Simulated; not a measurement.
# V_P(1) in CdP₂ by PBEsol and HSE06

A P vacancy (V_P(1)) in CdP₂ (Pna2₁), in a supercell of 72 atoms, run with PBEsol and with HSE06, both on PBEsol geometries. Chemical potentials are those of the pure elements in each functional. For P this is the P-rich limit, where the defect costs the most; other conditions shift all charge states alike. Each panel has its own valence edge at zero. The table lists the levels that lie inside the gap in both.

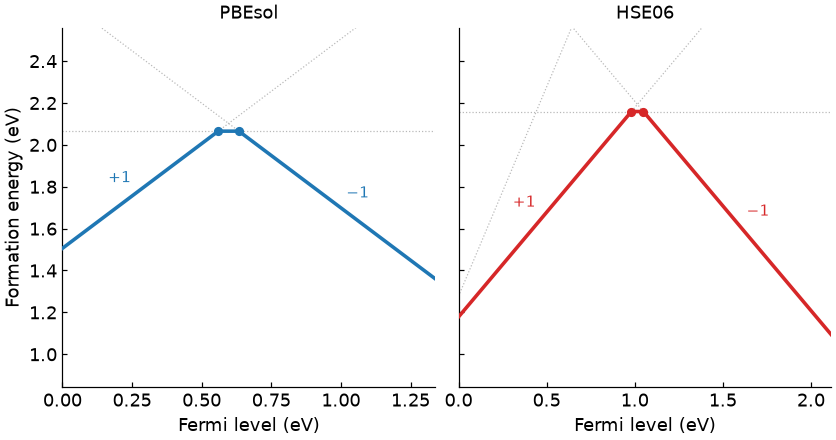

| level above the valence edge (eV) | PBEsol | HSE06 |
| --- | --- | --- |
| ε(+1/0) | 0.56 | 0.98 |
| ε(0/−1) | 0.63 | 1.05 |
| gap | 1.34 | 2.12 |

The gap opens from 1.34 eV in PBEsol to 2.12 eV in HSE06. Through the gap the lowest state goes +1 → 0 → −1 in both. Of the levels inside both gaps, counted from each one's valence edge, ε(+1/0) moves the most, up by 0.42 eV. Under these conditions the neutral defect costs 2.07 eV in PBEsol and 2.16 eV in HSE06. Charge states from +3 to −1 were run. Charges whose carriers would sit in a band of the host aren't drawn. Dotted lines continue the other charge states. Whether CdP₂ takes this structure at room conditions isn't tested here.

Unless a measurement is named, the values are calculated.

Measured cost of this study's runs, whether or not they are used above, on shared hosts:

| run | level | formula | atoms | charge | k-mesh | cutoff | hardware | runs | wall time |
| --- | --- | --- | --- | --- | --- | --- | --- | --- | --- |
| cell relaxation | HSE06 | CdP2 | 12 | 0 | 2×4×4 | 420 eV | 32 threads of Arm Neoverse V2 | 1 | 1.7 min |
| DFPT phonons | PBEsol | CdP2 | 12 | 0 | 3×5×5 | 420 eV | 32 threads of Arm Neoverse V2 | 1 | 78 s |
| relaxation of atoms | PBEsol | Cd24P47 | 71 | -1 to +3 | 1×1×1 | 420 eV | 1 × NVIDIA GB200 with 32 threads of Arm Neoverse V2 | 3 | 6.3 to 7.7 s each |
| relaxation of atoms | PBEsol, spin-polarised | Cd24P47 | 71 | 0 to +2 | 1×1×1 | 420 eV | 1 × NVIDIA GB200 with 32 threads of Arm Neoverse V2 | 2 | 6.6 to 9.2 s each |
| relaxation of atoms and bands | PBEsol | CdP2 | 24 | 0 | 1×1×3 | 420 eV | 32 threads of Arm Neoverse V2 | 1 | 99 s |
| place-levels (post-processing) | PBEsol | Cd24P47 | 71 | 0 | – | – | 32 threads of Arm Neoverse V2 | 1 | 0.15 s |
| SCF, from a saved state | HSE06 | Cd24P47 | 71 | -1 to +3 | 1×1×1 | 420 eV | 1 × NVIDIA GB200 with 32 threads of Arm Neoverse V2 | 3 | 9.1 to 9.3 s each |
| SCF and fields at the nuclei, from a saved state | HSE06, spin-polarised | Cd24P47 | 71 | 0 to +2 | 1×1×1 | 420 eV | 1 × NVIDIA GB200 with 32 threads of Arm Neoverse V2 | 2 | 22 to 23 s each |
| SCF and bands | HSE06 | CdP2 | 24 | 0 | 1×1×3 | 420 eV | 1 × NVIDIA GB200 with 32 threads of Arm Neoverse V2 | 1 | 5.9 min |
| place-levels (post-processing) | HSE06 | Cd24P47 | 71 | 0 | – | – | 32 threads of Arm Neoverse V2 | 1 | 0.31 s |

Each time is that of one step. Some steps read the files of earlier runs, which need not all be listed here.
